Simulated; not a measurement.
# Preparing ScOF (P2_1/c) as a host crystal, part 3 of 3

Aim: the runs on the perfect crystal ScOF (P2_1/c) that a defect calculation needs first.

Plane-wave PAW DFT, PBEsol; single point of the host's primitive cell on a dense mesh (the session's first sound run).

So far: The starting structure; Primitive cell on a dense mesh; Self-consistent run; Defect free supercell relaxed from its symmetric sites.

### Step 5. Defect free supercell relaxed from displaced atoms

This step: plane-wave PAW DFT, PBEsol; relaxation of the defect-free supercell from random displacements, a test of the host's stability.

Input file pristine.rattled/input.yaml:

```yaml
crystal:
  lattice:
    - [-6.0530123986, 5.1244897808, 5.1408746418]
    - [4.2545133886, -5.1244897808, 5.1297128978]
    - [6.0530123986, 5.1244897808, -5.1408746418]
  atoms:
    - { symbol: Sc, position: [0.3800276225, 0.4898816905, 0.581874652] }
    - { symbol: Sc, position: [0.3800276225, 0.9898816905, 0.081874652] }
    - { symbol: Sc, position: [0.8800276225, 0.4898816905, 0.081874652] }
    - { symbol: Sc, position: [0.8800276225, 0.9898816905, 0.581874652] }
    - { symbol: Sc, position: [0.0919929615, 0.2601183095, 0.140145932] }
    - { symbol: Sc, position: [0.0919929615, 0.7601183095, 0.640145932] }
    - { symbol: Sc, position: [0.5919929615, 0.2601183095, 0.640145932] }
    - { symbol: Sc, position: [0.5919929615, 0.7601183095, 0.140145932] }
    - { symbol: Sc, position: [0.1199723775, 0.0101183095, 0.418125348] }
    - { symbol: Sc, position: [0.1199723775, 0.5101183095, 0.918125348] }
    - { symbol: Sc, position: [0.6199723775, 0.0101183095, 0.918125348] }
    - { symbol: Sc, position: [0.6199723775, 0.5101183095, 0.418125348] }
    - { symbol: Sc, position: [0.4080070385, 0.2398816905, 0.859854068] }
    - { symbol: Sc, position: [0.4080070385, 0.7398816905, 0.359854068] }
    - { symbol: Sc, position: [0.9080070385, 0.2398816905, 0.359854068] }
    - { symbol: Sc, position: [0.9080070385, 0.7398816905, 0.859854068] }
    - { symbol: O, position: [0.3790750909, 0.2778222115, 0.6449537593] }
    - { symbol: O, position: [0.3790750909, 0.7778222115, 0.1449537593] }
    - { symbol: O, position: [0.8790750909, 0.2778222115, 0.1449537593] }
    - { symbol: O, position: [0.8790750909, 0.7778222115, 0.6449537593] }
    - { symbol: O, position: [0.3671315478, 0.4721777885, 0.3512528794] }
    - { symbol: O, position: [0.3671315478, 0.9721777885, 0.8512528794] }
    - { symbol: O, position: [0.8671315478, 0.4721777885, 0.8512528794] }
    - { symbol: O, position: [0.8671315478, 0.9721777885, 0.3512528794] }
    - { symbol: O, position: [0.1209249091, 0.2221777885, 0.3550462407] }
    - { symbol: O, position: [0.1209249091, 0.7221777885, 0.8550462407] }
    - { symbol: O, position: [0.6209249091, 0.2221777885, 0.8550462407] }
    - { symbol: O, position: [0.6209249091, 0.7221777885, 0.3550462407] }
    - { symbol: O, position: [0.1328684522, 0.0278222115, 0.6487471206] }
    - { symbol: O, position: [0.1328684522, 0.5278222115, 0.1487471206] }
    - { symbol: O, position: [0.6328684522, 0.0278222115, 0.1487471206] }
    - { symbol: O, position: [0.6328684522, 0.5278222115, 0.6487471206] }
    - { symbol: F, position: [0.4931610473, 0.3008966403, 0.1349977646] }
    - { symbol: F, position: [0.4931610473, 0.8008966403, 0.6349977646] }
    - { symbol: F, position: [0.9931610473, 0.3008966403, 0.6349977646] }
    - { symbol: F, position: [0.9931610473, 0.8008966403, 0.1349977646] }
    - { symbol: F, position: [0.3341011243, 0.4491033597, 0.942264407] }
    - { symbol: F, position: [0.3341011243, 0.9491033597, 0.442264407] }
    - { symbol: F, position: [0.8341011243, 0.4491033597, 0.442264407] }
    - { symbol: F, position: [0.8341011243, 0.9491033597, 0.942264407] }
    - { symbol: F, position: [0.0068389527, 0.1991033597, 0.8650022354] }
    - { symbol: F, position: [0.0068389527, 0.6991033597, 0.3650022354] }
    - { symbol: F, position: [0.5068389527, 0.1991033597, 0.3650022354] }
    - { symbol: F, position: [0.5068389527, 0.6991033597, 0.8650022354] }
    - { symbol: F, position: [0.1658988757, 0.0508966403, 0.057735593] }
    - { symbol: F, position: [0.1658988757, 0.5508966403, 0.557735593] }
    - { symbol: F, position: [0.6658988757, 0.0508966403, 0.557735593] }
    - { symbol: F, position: [0.6658988757, 0.5508966403, 0.057735593] }
basis:
  ecutwfc: 520
  xc_grid: 2
hamiltonian:
  xc: pbesol
kpoints:
  mp_grid: { grid: [1, 1, 1] }
scf:
  occupations: { method: fermi_dirac, width: 0.01 }
  max_iter: 80
output:
  forces: true
relax:
  f_tol: 0.01
  max_steps: 120
  random_displacement: { amplitude: 0.08, seed: 57 }
checkpoint:
  write: "../pristine.rattled.run"
  compress: false
  write_wavefunctions: false
  write_every: 100000
```

Started as:

```sh
> dft run input.yaml --threads 4 --pin off --max-ram 7536MiB --backend cpu --events-out ev --progress --plain --runs-dir out
```

Numbers of over 12 decimals in the logs are rounded to 6 here.

The log of the run:

```text
[...]
Crystal: 48 atoms, lattice volume = 542.398 Å³
Basis set: ecut = 520 eV, 14615 PW (Γ), exchange–correlation on 144×128×144 points (8 copies of the dense FFT grid, shifted against one another)
Bands: 240, of which v1, the nominal top of the filled ones, is band 192 counted from 1 (191 counted from 0)
Symmetry: 1 space group operations
k-points: 1
[...]
SCF iter   1: F=—  HF=-55658.611603 eV  |F-HF|=—  |Δ(HF+E_count)|=         —  Δρ=1.62e-2  dr2=1.09e0  ethr=1.77e-3  ⟨swp⟩=5.0  Hψ=880  notcnv=0  defer=27
[...]
SCF iter   8: F=-55658.341324 eV  HF=-55658.341324 eV  |F-HF|=2.95e-7  |Δ(HF+E_count)|=   1.25e-6  Δρ=9.32e-6  dr2=5.84e-7  ethr=6.51e-10  ⟨swp⟩=2.0  Hψ=734  notcnv=0
SCF 1 converged in 8 iterations: F = -55658.341324 eV  dr2 = 5.84e-7
[...]
relax step   1: F+E_penalty+E_count = -55658.34132382 eV  Δ(F+E_penalty+E_count) = +0.000e0 eV  max|allowed force component| = 2.368e0 eV/Å  Δτ_max = 0.0000 Å  (8 SCF iters, dr2 threshold 2.50e-6 eV, accepted)
[...]
relax step   2: F+E_penalty+E_count = -55659.88820400 eV  Δ(F+E_penalty+E_count) = -1.547e0 eV  max|allowed force component| = 7.181e-1 eV/Å  Δτ_max = 0.1164 Å  (7 SCF iters, dr2 threshold 1.00e-4 eV, accepted)
relax step   3: F+E_penalty+E_count = -55660.26931140 eV  Δ(F+E_penalty+E_count) = -3.811e-1 eV  max|allowed force component| = 3.851e-2 eV/Å  Δτ_max = 0.0905 Å  (6 SCF iters, dr2 threshold 3.22e-5 eV, accepted)
SCF iter   1: F=—  HF=-55660.272324 eV  |F-HF|=—  |Δ(HF+E_count)|=         —  Δρ=1.25e-3  dr2=4.14e-3  ethr=1.48e-5  ⟨swp⟩=3.0  Hψ=416  notcnv=0  defer=39
[...]
SCF iter   7: F=-55660.271519 eV  HF=-55660.271519 eV  |F-HF|=7.83e-9  |Δ(HF+E_count)|=   2.88e-8  Δρ=1.77e-6  dr2=1.70e-8  ethr=2.60e-11  ⟨swp⟩=4.0  Hψ=649  notcnv=0
SCF 4 converged in 7 iterations: F = -55660.271519 eV  dr2 = 1.70e-8
relax step   4: F+E_penalty+E_count = -55660.27151935 eV  Δ(F+E_penalty+E_count) = -2.208e-3 eV  max|allowed force component| = 3.703e-3 eV/Å  Δτ_max = 0.0185 Å  (7 SCF iters, accepted)
SCF converged after 7 iterations
Free energy (F): -55660.271519 eV
[...]
Internal energy: -55660.271519 eV  (E = F + TS)
E sigma→0 (E₀):  -55660.271519 eV
Fermi energy:    9.763948 eV
[...]
--- Forces (eV/Å), atoms counted from 1 ---
  atom   1  Sc     0.00341801    -0.00020442     0.00064150
  atom   2  Sc     0.00356559    -0.00024738     0.00147098
  atom   3  Sc     0.00365228    -0.00043999     0.00108652
  atom   4  Sc     0.00311316    -0.00012688     0.00143773
  atom   5  Sc    -0.00307751    -0.00004662    -0.00080418
  atom   6  Sc    -0.00308351    -0.00068245    -0.00140152
  atom   7  Sc    -0.00338511     0.00015968    -0.00151815
  atom   8  Sc    -0.00370309    -0.00068986    -0.00100841
  atom   9  Sc    -0.00314802    -0.00016710    -0.00133634
  atom  10  Sc    -0.00315825     0.00034814    -0.00114715
  atom  11  Sc    -0.00358905     0.00016148    -0.00142331
  atom  12  Sc    -0.00307767     0.00052490    -0.00074847
  atom  13  Sc     0.00323854     0.00037198     0.00066143
  atom  14  Sc     0.00319816    -0.00014807     0.00127791
  atom  15  Sc     0.00349622     0.00032834     0.00129935
  atom  16  Sc     0.00303449     0.00042806     0.00131624
  atom  17  O      0.00044523     0.00080571     0.00062860
  atom  18  O      0.00054868     0.00093407     0.00067503
  atom  19  O      0.00079224     0.00051618     0.00083736
  atom  20  O      0.00136605     0.00079902     0.00045443
  atom  21  O     -0.00093412     0.00018970    -0.00023162
  atom  22  O     -0.00096156     0.00071579    -0.00059578
  atom  23  O     -0.00062146     0.00051890    -0.00039783
  atom  24  O     -0.00123929     0.00102199    -0.00022439
  atom  25  O     -0.00129926     0.00001437    -0.00048244
  atom  26  O     -0.00025840    -0.00052530    -0.00055962
  atom  27  O     -0.00090776    -0.00041696    -0.00051008
  atom  28  O     -0.00050869    -0.00051619    -0.00011128
  atom  29  O      0.00061665    -0.00049577     0.00094642
  atom  30  O      0.00138309    -0.00046387     0.00072460
  atom  31  O      0.00034321    -0.00042222     0.00033465
  atom  32  O      0.00095663    -0.00015129     0.00052823
  atom  33  F      0.00067149     0.00095515    -0.00079297
  atom  34  F      0.00159283     0.00005505    -0.00125207
  atom  35  F      0.00129317    -0.00087079    -0.00167018
  atom  36  F      0.00155424    -0.00017270    -0.00165591
  atom  37  F     -0.00088147     0.00072100     0.00104011
  atom  38  F     -0.00159025     0.00010081     0.00141139
  atom  39  F     -0.00071701     0.00070681     0.00118372
  atom  40  F     -0.00096720     0.00024873     0.00061175
  atom  41  F     -0.00116211     0.00004101     0.00159290
  atom  42  F     -0.00095146    -0.00061161     0.00057126
  atom  43  F     -0.00130291    -0.00041892     0.00165907
  atom  44  F     -0.00110495    -0.00100620     0.00061727
  atom  45  F      0.00090822    -0.00014344    -0.00108015
  atom  46  F      0.00091800    -0.00015711    -0.00166072
  atom  47  F      0.00054461    -0.00073174    -0.00104090
  atom  48  F      0.00096640    -0.00076566    -0.00129383
  max |Σ_I F_I| component: 6.12e-5 eV/Å
--- Relaxed structure (4 steps of the walk, 4 accepted, 0 SCFs on fresh bases) ---
  F+E_penalty+E_count = -55660.27151935 eV   max|allowed force component| = 3.703e-3 eV/Å
  atoms:
    - { symbol: Sc, position: [0.381167, 0.491704, 0.582802] }
    - { symbol: Sc, position: [0.381143, 0.991679, 0.082782] }
    - { symbol: Sc, position: [0.881172, 0.491694, 0.082795] }
    - { symbol: Sc, position: [0.881151, 0.991680, 0.582796] }
    - { symbol: Sc, position: [0.093095, 0.261716, 0.140885] }
    - { symbol: Sc, position: [0.093116, 0.761737, 0.640883] }
    - { symbol: Sc, position: [0.593103, 0.261737, 0.640891] }
    - { symbol: Sc, position: [0.593102, 0.761739, 0.140902] }
    - { symbol: Sc, position: [0.121266, 0.011740, 0.419054] }
    - { symbol: Sc, position: [0.121261, 0.511728, 0.919039] }
    - { symbol: Sc, position: [0.621269, 0.011746, 0.919056] }
    - { symbol: Sc, position: [0.621240, 0.511712, 0.419028] }
    - { symbol: Sc, position: [0.409320, 0.241704, 0.860953] }
    - { symbol: Sc, position: [0.409307, 0.741684, 0.360956] }
    - { symbol: Sc, position: [0.909310, 0.241688, 0.360951] }
    - { symbol: Sc, position: [0.909314, 0.741686, 0.860936] }
    - { symbol: O, position: [0.380491, 0.280030, 0.646221] }
    - { symbol: O, position: [0.380479, 0.780021, 0.146220] }
    - { symbol: O, position: [0.880488, 0.280013, 0.146214] }
    - { symbol: O, position: [0.880484, 0.779992, 0.646188] }
    - { symbol: O, position: [0.368190, 0.473396, 0.351903] }
    - { symbol: O, position: [0.368207, 0.973415, 0.851897] }
    - { symbol: O, position: [0.868202, 0.473405, 0.851890] }
    - { symbol: O, position: [0.868187, 0.973401, 0.351898] }
    - { symbol: O, position: [0.121916, 0.223408, 0.355629] }
    - { symbol: O, position: [0.121925, 0.723391, 0.855602] }
    - { symbol: O, position: [0.621932, 0.223422, 0.855632] }
    - { symbol: O, position: [0.621905, 0.723393, 0.355620] }
    - { symbol: O, position: [0.134219, 0.030021, 0.649948] }
    - { symbol: O, position: [0.134218, 0.529993, 0.149930] }
    - { symbol: O, position: [0.634213, 0.030029, 0.149951] }
    - { symbol: O, position: [0.634219, 0.530014, 0.649935] }
    - { symbol: F, position: [0.490866, 0.301365, 0.134769] }
    - { symbol: F, position: [0.490983, 0.801386, 0.634810] }
    - { symbol: F, position: [0.991008, 0.301397, 0.634815] }
    - { symbol: F, position: [0.990997, 0.801394, 0.134808] }
    - { symbol: F, position: [0.335422, 0.452064, 0.940965] }
    - { symbol: F, position: [0.335433, 0.952050, 0.441037] }
    - { symbol: F, position: [0.835394, 0.452022, 0.440941] }
    - { symbol: F, position: [0.835434, 0.952055, 0.940982] }
    - { symbol: F, position: [0.011456, 0.202028, 0.867032] }
    - { symbol: F, position: [0.011523, 0.702062, 0.367056] }
    - { symbol: F, position: [0.511446, 0.202020, 0.367038] }
    - { symbol: F, position: [0.511548, 0.702074, 0.867081] }
    - { symbol: F, position: [0.166989, 0.051364, 0.060840] }
    - { symbol: F, position: [0.167027, 0.551411, 0.560858] }
    - { symbol: F, position: [0.667021, 0.051398, 0.560877] }
    - { symbol: F, position: [0.667035, 0.551397, 0.060909] }
```

It took 16 s on 4 threads of AMD EPYC 7R43, shared host; peak memory 0.92 GiB; 59 s of CPU time.

The steps of the relaxation:

```tsv
step	energy less that of the first step (eV)	largest force component (eV/Å)
1	0.0000	2.3675
2	-1.5469	0.7181
3	-1.9280	0.0385
4	-1.9302	0.0037
```

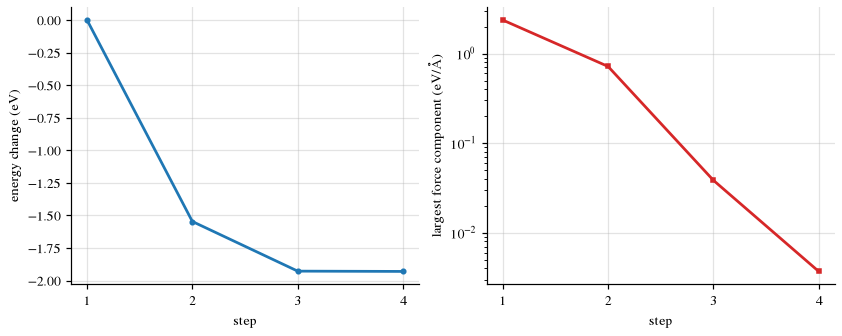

Energy and largest force along the relaxation.

The atoms that moved most (Å, from the sites as typed, ahead of the random displacement, the mean shift of all atoms taken out):

```tsv
atom	dx	dy	dz	length
F33	0.009	-0.017	-0.019	0.027
F44	-0.009	0.017	0.018	0.027
F42	-0.009	0.017	0.018	0.027
F48	0.009	0.017	-0.018	0.027
F37	-0.009	-0.017	0.018	0.027
F39	-0.009	-0.017	0.018	0.027
F40	-0.009	-0.017	0.018	0.026
F47	0.009	0.017	-0.018	0.026
```

The relaxation ends 40 meV an atom lower than the displaced start, with a largest force component of 0.0037 eV/Å.

### Step 6. Results

```
supercell relaxed in its symmetry less the displaced and relaxed one : 0.000 eV
energy an atom at the zone centre alone less that on the dense mesh  : 0.003 eV
```

**Reading.** Step 4: From the first step to the last the energy fell by 0.004 eV, and the largest move was 0.027 Å (F34 and 15 other atoms alike). Step 5: The energy fell by 1.930 eV from the randomly displaced start; against the sites as typed, F33 ends farthest off, by 0.03 Å, once the mean shift is taken out. The displaced cell ends within 0.01 eV of the symmetric one relaxed in its symmetry, so no lower structure shows in this supercell. All at zero temperature.

[Logs are printed without paths, hosts, clocks, repeated set-up lines and the standing remarks that a program may print on its own settings, such as how far it seeks lower states.]

[Hosts, paths, dates, database ids (printed as entryN), source tags and the programs' standing remarks are cut or masked in the printed files.]

[Runs of the host that timed out are not shown.]

[For some hosts the program warned that the k-mesh of the response run may be too coarse for force constants and the static dielectric constant; such warnings are not always shown.]
